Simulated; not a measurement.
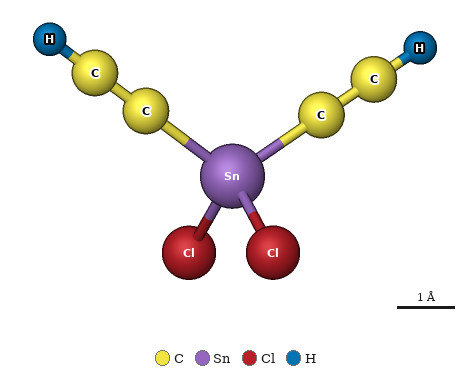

**Figure 1.** The structure as given in the input (ball-and-stick view, seen at a tilt). Sticks mark near contacts.

C4H2Cl2Sn: molecular dynamics (part 1 of 3)

System: C4H2Cl2Sn.
Method: RKS r2SCAN-d3bjatm/def2-SVP.

The geometry comes from this level: PBE0-D4/def2-TZVP.

The input
```yaml
crystal:
  periodic: [false, false, false]
  atoms:
    - {symbol: C, position_ang: [0.781586, -2.672431, 0.736331]}
    - {symbol: C, position_ang: [0.546701, -1.646464, 0.151141]}
    - {symbol: Sn, position_ang: [0.149378, 0.097949, -0.854489]}
    - {symbol: Cl, position_ang: [-1.349431, -0.335166, -2.546551]}
    - {symbol: Cl, position_ang: [2.086595, 0.854605, -1.840268]}
    - {symbol: C, position_ang: [-0.609919, 1.575139, 0.351146]}
    - {symbol: C, position_ang: [-1.055666, 2.445220, 1.054349]}
    - {symbol: H, position_ang: [0.989741, -3.581337, 1.254320]}
    - {symbol: H, position_ang: [-1.450485, 3.216186, 1.676821]}
basis:
  gaussian: {orbitals: def2-SVP}
hamiltonian: {xc: {name: r2SCAN}, dispersion: d3bjatm}
md: {timestep: 0.5 fs, n_steps: 50, ensemble: nvt_nose_hoover, temperature: 1000, initial_velocities: maxwell_boltzmann, seed: 289}
```

Hardware: 4 threads of AMD EPYC, 31 GiB of memory available, shared host.

Command:
```bash
dft run in.yaml --threads 4 --pin off --events-out ev --progress --plain --max-ram 11315MiB
```

The program's output
```
Functional definition: r2SCAN
  name "r2SCAN"
  cite "Furness, Kaplan, Ning, Perdew & Sun, J. Phys. Chem. Lett. 11, 8208 (2020) doi:10.1021/acs.jpclett.0c02405"
  cite "Furness, Kaplan, Ning, Perdew & Sun, J. Phys. Chem. Lett. 11, 9248 (2020) doi:10.1021/acs.jpclett.0c03077"
  parent r2scan
  parameter k0 = 0.174
  parameter k1 = 0.065
  parameter a1 = 4.9479
  exchange = r2scan_x(k0 = k0, k1 = k1, a1 = a1)
  correlation = r2scan_c
1429 factors; their error is unknown
mean field evaluation 1: about -35032.9771 eV, gradient 5.7e1 eV
mean field evaluation 2: about -35017.6127 eV, gradient 9.2e1 eV
mean field evaluation 4: about -35041.6411 eV, gradient 1.8e1 eV
mean field evaluation 8: about -35042.4093 eV, gradient 2.3e-1 eV
mean field evaluation 16: about -35042.3606 eV, gradient 1.1e-4 eV
mean field -35042.36060863 eV, -1287.7829998019 hartree, gradient 3.0e-5 eV, S^2 0.000000; 0 other end points of the search recorded, 0 dependent functions left out
the calculation of the forces begins
reference -35042.36062001 eV, -1287.7830002204 hartree; 41, 41 occupied and 87, 87 virtual orbitals, 1429 factors
md step     0: t =     0.00 fs  T =  1000.0 K  F+E_penalty+E_count = -35042.44943133 eV  E_kin = 0.904820 eV  conserved = -35041.54461134 eV  (29 SCF iters)
these checks for a lower state are left out or cut short: starts, cluster_reference, orbital_swaps, neighbouring_geometries, increment
1429 factors; their error is unknown
mean field -35042.36756597 eV, -1287.7832554794 hartree, gradient 2.0e-5 eV, S^2 0.000000; 0 other end points of the search recorded, 0 dependent functions left out
the calculation of the forces begins
reference -35042.36757735 eV, -1287.7832558979 hartree; 41, 41 occupied and 87, 87 virtual orbitals, 1429 factors
md step     1: t =     0.50 fs  T =  1007.5 K  F+E_penalty+E_count = -35042.45629663 eV  E_kin = 0.911567 eV  conserved = -35041.54472914 eV  (33 SCF iters)
[... from here on the SCF iterations and repeated set-up lines of each step are left out, up to the last step ...]
md step     2: t =     1.00 fs  T =   992.5 K  F+E_penalty+E_count = -35042.44243381 eV  E_kin = 0.898006 eV  conserved = -35041.54442801 eV  (32 SCF iters)
md step     3: t =     1.50 fs  T =   960.3 K  F+E_penalty+E_count = -35042.41278605 eV  E_kin = 0.868871 eV  conserved = -35041.54391453 eV  (33 SCF iters)
md step     4: t =     2.00 fs  T =   919.8 K  F+E_penalty+E_count = -35042.37565328 eV  E_kin = 0.832257 eV  conserved = -35041.54339809 eV  (33 SCF iters)
md step     5: t =     2.50 fs  T =   880.2 K  F+E_penalty+E_count = -35042.33942890 eV  E_kin = 0.796414 eV  conserved = -35041.54302220 eV  (33 SCF iters)
md step     6: t =     3.00 fs  T =   848.2 K  F+E_penalty+E_count = -35042.31026717 eV  E_kin = 0.767427 eV  conserved = -35041.54285643 eV  (34 SCF iters)
md step     7: t =     3.50 fs  T =   826.7 K  F+E_penalty+E_count = -35042.29089951 eV  E_kin = 0.748018 eV  conserved = -35041.54291243 eV  (34 SCF iters)
md step     8: t =     4.00 fs  T =   814.9 K  F+E_penalty+E_count = -35042.28040310 eV  E_kin = 0.737294 eV  conserved = -35041.54316093 eV  (34 SCF iters)
md step     9: t =     4.50 fs  T =   808.2 K  F+E_penalty+E_count = -35042.27468850 eV  E_kin = 0.731232 eV  conserved = -35041.54353622 eV  (34 SCF iters)
md step    10: t =     5.00 fs  T =   799.9 K  F+E_penalty+E_count = -35042.26761793 eV  E_kin = 0.723799 eV  conserved = -35041.54393310 eV  (34 SCF iters)
md step    11: t =     5.50 fs  T =   783.3 K  F+E_penalty+E_count = -35042.25276611 eV  E_kin = 0.708713 eV  conserved = -35041.54420806 eV  (33 SCF iters)
md step    12: t =     6.00 fs  T =   753.4 K  F+E_penalty+E_count = -35042.22572924 eV  E_kin = 0.681720 eV  conserved = -35041.54421222 eV  (33 SCF iters)
md step    13: t =     6.50 fs  T =   710.5 K  F+E_penalty+E_count = -35042.18643868 eV  E_kin = 0.642836 eV  conserved = -35041.54385838 eV  (34 SCF iters)
md step    14: t =     7.00 fs  T =   660.3 K  F+E_penalty+E_count = -35042.14037874 eV  E_kin = 0.597475 eV  conserved = -35041.54321805 eV  (34 SCF iters)
md step    15: t =     7.50 fs  T =   613.6 K  F+E_penalty+E_count = -35042.09735478 eV  E_kin = 0.555178 eV  conserved = -35041.54255560 eV  (34 SCF iters)
md step    16: t =     8.00 fs  T =   580.9 K  F+E_penalty+E_count = -35042.06740670 eV  E_kin = 0.525637 eV  conserved = -35041.54221948 eV  (34 SCF iters)
md step    17: t =     8.50 fs  T =   567.7 K  F+E_penalty+E_count = -35042.05556817 eV  E_kin = 0.513680 eV  conserved = -35041.54241795 eV  (33 SCF iters)
md step    18: t =     9.00 fs  T =   570.6 K  F+E_penalty+E_count = -35042.05876948 eV  E_kin = 0.516331 eV  conserved = -35041.54305775 eV  (34 SCF iters)
md step    19: t =     9.50 fs  T =   579.2 K  F+E_penalty+E_count = -35042.06719643 eV  E_kin = 0.524110 eV  conserved = -35041.54380692 eV  (34 SCF iters)
md step    20: t =    10.00 fs  T =   581.1 K  F+E_penalty+E_count = -35042.06923529 eV  E_kin = 0.525753 eV  conserved = -35041.54431643 eV  (35 SCF iters)
md step    21: t =    10.50 fs  T =   567.4 K  F+E_penalty+E_count = -35042.05679637 eV  E_kin = 0.513351 eV  conserved = -35041.54440343 eV  (35 SCF iters)
md step    22: t =    11.00 fs  T =   536.3 K  F+E_penalty+E_count = -35042.02824293 eV  E_kin = 0.485241 eV  conserved = -35041.54408914 eV  (34 SCF iters)
md step    23: t =    11.50 fs  T =   492.8 K  F+E_penalty+E_count = -35041.98823297 eV  E_kin = 0.445926 eV  conserved = -35041.54352610 eV  (34 SCF iters)
md step    24: t =    12.00 fs  T =   446.4 K  F+E_penalty+E_count = -35041.94543640 eV  E_kin = 0.403877 eV  conserved = -35041.54290966 eV  (34 SCF iters)
md step    25: t =    12.50 fs  T =   407.3 K  F+E_penalty+E_count = -35041.90947720 eV  E_kin = 0.368541 eV  conserved = -35041.54241639 eV  (34 SCF iters)
md step    26: t =    13.00 fs  T =   384.1 K  F+E_penalty+E_count = -35041.88809530 eV  E_kin = 0.347531 eV  conserved = -35041.54217488 eV  (34 SCF iters)
md step    27: t =    13.50 fs  T =   380.8 K  F+E_penalty+E_count = -35041.88507254 eV  E_kin = 0.344573 eV  conserved = -35041.54224771 eV  (33 SCF iters)
md step    28: t =    14.00 fs  T =   396.2 K  F+E_penalty+E_count = -35041.89923809 eV  E_kin = 0.358517 eV  conserved = -35041.54261951 eV  (35 SCF iters)
md step    29: t =    14.50 fs  T =   424.0 K  F+E_penalty+E_count = -35041.92476093 eV  E_kin = 0.383644 eV  conserved = -35041.54318576 eV  (35 SCF iters)
md step    30: t =    15.00 fs  T =   454.6 K  F+E_penalty+E_count = -35041.95285289 eV  E_kin = 0.411355 eV  conserved = -35041.54376062 eV  (35 SCF iters)
md step    31: t =    15.50 fs  T =   478.7 K  F+E_penalty+E_count = -35041.97473028 eV  E_kin = 0.433097 eV  conserved = -35041.54411419 eV  (35 SCF iters)
md step    32: t =    16.00 fs  T =   490.5 K  F+E_penalty+E_count = -35041.98516002 eV  E_kin = 0.443816 eV  conserved = -35041.54406217 eV  (35 SCF iters)
md step    33: t =    16.50 fs  T =   491.3 K  F+E_penalty+E_count = -35041.98517289 eV  E_kin = 0.444554 eV  conserved = -35041.54358951 eV  (34 SCF iters)
md step    34: t =    17.00 fs  T =   488.9 K  F+E_penalty+E_count = -35041.98210321 eV  E_kin = 0.442405 eV  conserved = -35041.54293259 eV  (33 SCF iters)
md step    35: t =    17.50 fs  T =   493.9 K  F+E_penalty+E_count = -35041.98589643 eV  E_kin = 0.446910 eV  conserved = -35041.54249630 eV  (34 SCF iters)
md step    36: t =    18.00 fs  T =   513.1 K  F+E_penalty+E_count = -35042.00306287 eV  E_kin = 0.464275 eV  conserved = -35041.54259202 eV  (34 SCF iters)
md step    37: t =    18.50 fs  T =   544.9 K  F+E_penalty+E_count = -35042.03213312 eV  E_kin = 0.493065 eV  conserved = -35041.54319336 eV  (32 SCF iters)
md step    38: t =    19.00 fs  T =   579.8 K  F+E_penalty+E_count = -35042.06407689 eV  E_kin = 0.524600 eV  conserved = -35041.54395476 eV  (34 SCF iters)
md step    39: t =    19.50 fs  T =   605.4 K  F+E_penalty+E_count = -35042.08739449 eV  E_kin = 0.547779 eV  conserved = -35041.54447786 eV  (34 SCF iters)
md step    40: t =    20.00 fs  T =   613.2 K  F+E_penalty+E_count = -35042.09408607 eV  E_kin = 0.554794 eV  conserved = -35041.54456022 eV  (34 SCF iters)
md step    41: t =    20.50 fs  T =   601.5 K  F+E_penalty+E_count = -35042.08284622 eV  E_kin = 0.544289 eV  conserved = -35041.54424096 eV  (34 SCF iters)
md step    42: t =    21.00 fs  T =   575.8 K  F+E_penalty+E_count = -35042.05863279 eV  E_kin = 0.521031 eV  conserved = -35041.54369976 eV  (34 SCF iters)
md step    43: t =    21.50 fs  T =   545.3 K  F+E_penalty+E_count = -35042.03000142 eV  E_kin = 0.493369 eV  conserved = -35041.54313495 eV  (34 SCF iters)
md step    44: t =    22.00 fs  T =   519.7 K  F+E_penalty+E_count = -35042.00600696 eV  E_kin = 0.470209 eV  conserved = -35041.54269717 eV  (34 SCF iters)
md step    45: t =    22.50 fs  T =   506.8 K  F+E_penalty+E_count = -35041.99375305 eV  E_kin = 0.458572 eV  conserved = -35041.54247427 eV  (34 SCF iters)
md step    46: t =    23.00 fs  T =   510.7 K  F+E_penalty+E_count = -35041.99690150 eV  E_kin = 0.462095 eV  conserved = -35041.54250127 eV  (34 SCF iters)
md step    47: t =    23.50 fs  T =   530.9 K  F+E_penalty+E_count = -35042.01504751 eV  E_kin = 0.480395 eV  conserved = -35041.54277108 eV  (34 SCF iters)
md step    48: t =    24.00 fs  T =   562.7 K  F+E_penalty+E_count = -35042.04381739 eV  E_kin = 0.509155 eV  conserved = -35041.54323690 eV  (34 SCF iters)
md step    49: t =    24.50 fs  T =   597.8 K  F+E_penalty+E_count = -35042.07565657 eV  E_kin = 0.540923 eV  conserved = -35041.54380468 eV  (34 SCF iters)
these checks for a lower state are left out or cut short: starts, cluster_reference, orbital_swaps, neighbouring_geometries, increment
1429 factors; their error is unknown
mean field -35042.01520297 eV, -1287.7703063782 hartree, gradient 1.2e-5 eV, S^2 0.000000; 0 other end points of the search recorded, 0 dependent functions left out
the calculation of the forces begins
reference -35042.01521441 eV, -1287.7703067985 hartree; 41, 41 occupied and 87, 87 virtual orbitals, 1429 factors
1429 factors; their error is unknown
mean field evaluation 416: about -35040.8751 eV, gradient 2.2e1 eV
mean field -35042.01520297 eV, -1287.7703063782 hartree, gradient 1.2e-5 eV, S^2 0.000000; 1 other end points of the search recorded, 0 dependent functions left out
the calculation of the forces begins
reference -35042.01521441 eV, -1287.7703067985 hartree; 41, 41 occupied and 87, 87 virtual orbitals, 1429 factors
md step    50: t =    25.00 fs  T =   626.3 K  F+E_penalty+E_count = -35042.10138737 eV  E_kin = 0.566665 eV  conserved = -35041.54432937 eV  (32 SCF iters)
```

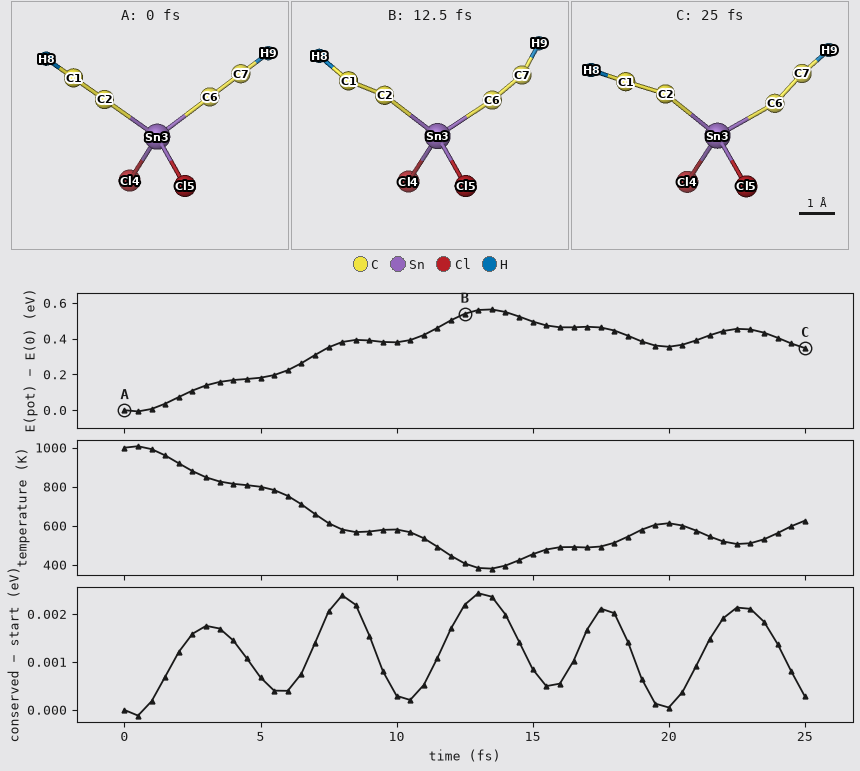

**Figure 2.** Frames of the molecular dynamics (ball-and-stick, seen at a tilt) above the curves, on which the letters mark them. The trajectory kept here has 51 frames over 25 fs. The temperature starts at 1000 K, ranges from 381 to 1007 K and averages 512 K over the second half. The potential energy ends 0.348 eV above its first value. The conserved quantity stays within 0.0026 eV. After an unweighted best fit of the last frame on the first, the root-mean-square displacement is 0.21 Å, and H8 has moved furthest (0.36 Å).

```
Total energy: -35042.10139881 eV, -1287.7734740169 hartree
Atom 0 at     0.749244    -2.875625     0.596130 Å, force     0.085229     1.241079    -0.217557 eV/Å
Atom 1 at     0.672174    -1.651833     0.348083 Å, force    -0.448534    -1.384746    -0.463263 eV/Å
Atom 2 at     0.158495     0.103385    -0.821920 Å, force    -0.228263    -0.632191    -0.419334 eV/Å
Atom 3 at    -1.450678    -0.386406    -2.610748 Å, force     0.962247     0.121020     1.046549 eV/Å
Atom 4 at     2.138068     0.893835    -1.836325 Å, force    -0.295953    -0.230981     0.113780 eV/Å
Atom 5 at    -0.638624     1.753778     0.168656 Å, force    -0.119432    -0.180941     0.782733 eV/Å
Atom 6 at    -1.056929     2.487429     1.061327 Å, force     0.098468     0.056907    -0.392091 eV/Å
Atom 7 at     0.885802    -3.951620     0.855074 Å, force    -0.159483     1.297016    -0.212623 eV/Å
Atom 8 at    -1.422390     3.222294     1.774812 Å, force     0.105722    -0.287162    -0.238193 eV/Å
Dipole moment:    -0.103268    -0.162274     0.644101 e Å
```

Trajectory as extended XYZ (Å, eV, eV/Å), 49 of the 51 frames kept, from step=0 to step=50
```
9
Properties=species:S:1:pos:R:3:forces:R:3 step=0 time_fs=0.0 energy=-35042.44943 temperature=1000.0
C     0.7816   -2.6724    0.7363    0.2447  -1.0632   0.6001
C     0.5467   -1.6465    0.1511   -0.2644   1.1421  -0.6372
Sn    0.1494    0.0979   -0.8545   -0.0561  -0.0412   0.3425
Cl   -1.3494   -0.3352   -2.5466   -0.3846  -0.1113  -0.4301
Cl    2.0866    0.8546   -1.8403    0.4958   0.1935  -0.2492
C    -0.6099    1.5751    0.3511    0.4946  -0.9723  -0.7688
C    -1.0557    2.4452    1.0543   -0.4611   0.9032   0.7223
H     0.9897   -3.5813    1.2543    0.0759  -0.3326   0.1911
H    -1.4505    3.2162    1.6768   -0.1448   0.2819   0.2294
9
Properties=species:S:1:pos:R:3:forces:R:3 step=1 time_fs=0.5 energy=-35042.45630 temperature=1007.5
C     0.7850   -2.6778    0.7315    0.2780  -1.6545   0.9790
C     0.5486   -1.6460    0.1568   -0.2478   1.1776  -0.6725
Sn    0.1496    0.0984   -0.8537   -0.0477  -0.1131   0.2801
Cl   -1.3519   -0.3362   -2.5483   -0.3405  -0.1055  -0.3807
Cl    2.0872    0.8553   -1.8399    0.4880   0.1877  -0.2479
C    -0.6097    1.5765    0.3458    0.3831  -0.7341  -0.5968
C    -1.0547    2.4478    1.0521   -0.5611   1.0086   0.9038
H     0.9625   -3.6034    1.2679    0.0033   0.2664  -0.1811
H    -1.4596    3.2078    1.7018    0.0448  -0.0330  -0.0840
9
Properties=species:S:1:pos:R:3:forces:R:3 step=2 time_fs=1.0 energy=-35042.44243 temperature=992.5
C     0.7884   -2.6835    0.7268    0.2515  -2.1132   1.2897
C     0.5504   -1.6453    0.1622   -0.2174   1.1381  -0.6651
Sn    0.1498    0.0988   -0.8529   -0.0382  -0.1830   0.2123
Cl   -1.3543   -0.3372   -2.5501   -0.2968  -0.0995  -0.3316
Cl    2.0878    0.8560   -1.8396    0.4797   0.1816  -0.2463
C    -0.6094    1.5777    0.3403    0.2522  -0.4597  -0.3917
C    -1.0537    2.4507    1.0501   -0.6372   1.0478   1.0530
H     0.9353   -3.6249    1.2811   -0.0219   0.8023  -0.5246
H    -1.4687    3.1993    1.7265    0.2281  -0.3145  -0.3957
9
Properties=species:S:1:pos:R:3:forces:R:3 step=3 time_fs=1.5 energy=-35042.41279 temperature=960.3
C     0.7919   -2.6897    0.7224    0.1662  -2.3886   1.5026
C     0.5521   -1.6443    0.1676   -0.1708   1.0136  -0.6120
Sn    0.1500    0.0993   -0.8521   -0.0280  -0.2500   0.1400
Cl   -1.3568   -0.3382   -2.5518   -0.2535  -0.0936  -0.2831
Cl    2.0885    0.8567   -1.8393    0.4709   0.1752  -0.2444
C    -0.6090    1.5788    0.3348    0.1048  -0.1544  -0.1576
C    -1.0530    2.4537    1.0483   -0.6761   1.0010   1.1460
H     0.9080   -3.6445    1.2931   -0.0030   1.2350  -0.8130
H    -1.4772    3.1900    1.7503    0.3894  -0.5382  -0.6786
9
Properties=species:S:1:pos:R:3:forces:R:3 step=4 time_fs=2.0 energy=-35042.37565 temperature=919.8
C     0.7954   -2.6963    0.7183    0.0308  -2.4610   1.6062
C     0.5539   -1.6432    0.1728   -0.1072   0.8018  -0.5148
Sn    0.1502    0.0997   -0.8513   -0.0173  -0.3138   0.0641
Cl   -1.3593   -0.3392   -2.5536   -0.2106  -0.0875  -0.2351
Cl    2.0892    0.8575   -1.8390    0.4615   0.1685  -0.2421
C    -0.6086    1.5799    0.3292   -0.0548   0.1736   0.0989
C    -1.0523    2.4570    1.0467   -0.6711   0.8631   1.1692
H     0.8807   -3.6611    1.3030    0.0504   1.5474  -1.0333
H    -1.4847    3.1795    1.7724    0.5183  -0.6921  -0.9132
```

Cost: the run behind this (9 atoms in its input) needed 2.1 min of wall time on 4 threads of AMD EPYC 7R43. The machine was shared, and the program was a development build.
